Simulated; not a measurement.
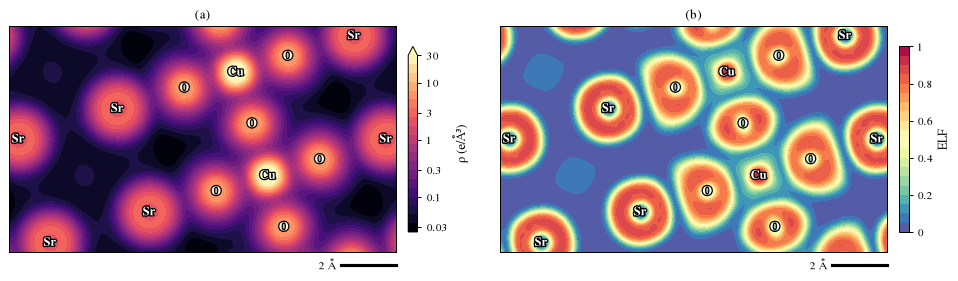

Figure 1: Sr2CuO3. (a) valence charge density (pseudo); (b) electron localisation function on the (010) plane of the cell of the magnetic structure.

Space group Immm; not relaxed (largest force 0.5 eV/Å); computed pressure about 4 GPa in this cell; Hubbard U of 8 eV on Cu d only; spin-polarised.

All numbers below come from DFT PBE+U, scalar-relativistic, plane waves, PAW.

Interpret the plot.

Answer.
- The section cuts through Sr, Cu and O sites.
- Cu–O (1.96 Å): ρ is about 0.64 e/Å³ halfway; the ELF peaks at about 0.80 in the valence shell of O, 0.6 Å from its nucleus, and is about 0.25 at the midpoint (no shared electron pair shows on this line).
- Sr–O (2.52 Å): ρ at the midpoint is about 0.25 e/Å³; the ELF is about 0.10 at the midpoint; a closed-shell, largely ionic contact.
- Between the atoms the lowest density in this plane is 0.02 e/Å³.
- The features right at Sr and Cu lie inside the PAW spheres, where the map follows smoothed inner orbitals and isn't to be read closely.

Time and hardware: the PBE+U single point behind this (12 atoms in its input) took 48 s of wall time on 4 threads of Intel Xeon Platinum 8559C (Emerald Rapids), with a peak memory of 2.6 GiB. The host was shared, and the program was a development build.
